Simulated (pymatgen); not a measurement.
# VCl₃O: X-ray and neutron lines compared

VCl₃O (space group Pnma, No. 62); a = 4.964 Å, b = 9.377 Å and c = 11.533 Å (computed by DFT). Both patterns were computed from this one structure by kinematic theory, for Mo Kα₁ radiation (0.7093 Å) and neutrons of 2.0775 Å (nuclear scattering alone). The axis Q = 4π sin θ/λ doesn’t depend on the wavelength, so lines of the same planes stand at the same place.

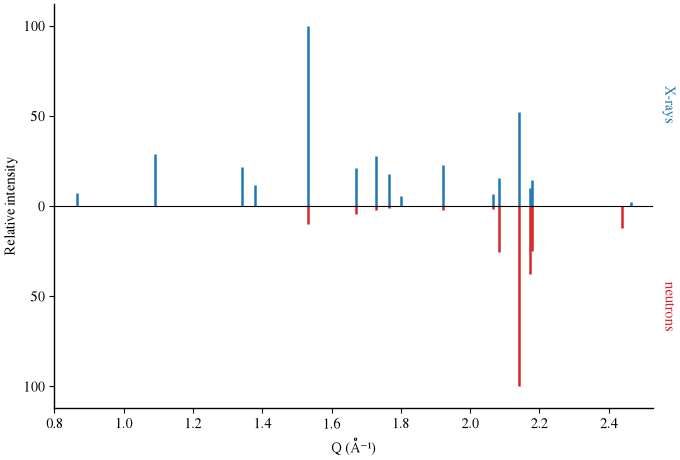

In the range that both cover, (111) (d = 4.101 Å) is the strongest line with X-rays and (122) (d = 2.934 Å) with neutrons. (122) goes from 52 % with X-rays to 100 % with neutrons. (111) goes from 100 % with X-rays to 10 % with neutrons. X-rays scatter from electrons, so V with 23 of them outweighs O with 8, and the atoms' scattering falls off towards high Q. Neutrons scatter from nuclei, without such a fall-off, and with scattering lengths that have nothing to do with the number of electrons: −0.4 fm for V, 9.6 fm for Cl and 5.8 fm for O. The negative sign of V means a phase opposite to that of the other nuclei. The X-ray pattern was computed with B factors of 0.8 to 1.1 Å², the neutron pattern with B factors of 0.3 to 0.4 Å². Both patterns are scaled to their strongest line in the range shown; lines under about 1 % are missing. The structure is taken as given: this run doesn't tell whether it is the form that the compound takes at room conditions.

Measured cost of the runs behind these results (pymatgen, VCl3O), all on 1 thread of Arm Neoverse N1, shared host:

| run | wall time |
| --- | --- |
| X-ray powder pattern | 2.9 s |
| neutron powder pattern | 3.3 s |
